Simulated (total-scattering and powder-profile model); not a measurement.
# CoNi₂Se₄: one structure, two pair distribution functions

CoNi₂Se₄ in the monoclinic space group C2/m, a = 11.832 Å, b = 3.635 Å, c = 6.165 Å and β = 119.1° (computed by DFT). Both functions were computed from this structure, cut at Q = 25 Å⁻¹.

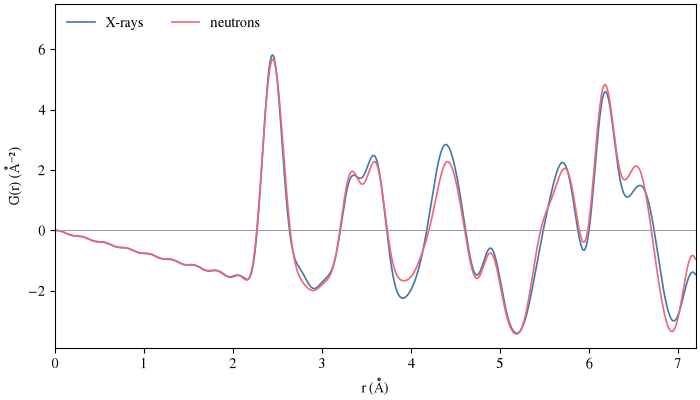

Every pair of atoms contributes at the same distance to both curves, but not with the same weight, since it counts by the product of what both atoms scatter. Ni–Ni pairs, nearest at 3.31 Å, have a weight of 0.80 with X-rays and 1.72 with neutrons (1 would be a pair of average scatterers). X-rays weigh atoms by their electrons (Se 34, Ni 28 and Co 27), neutrons by nuclear scattering lengths (Se 8.0 fm, Ni 10.3 fm and Co 2.5 fm). The run says nothing on whether this crystal structure is the stable one.
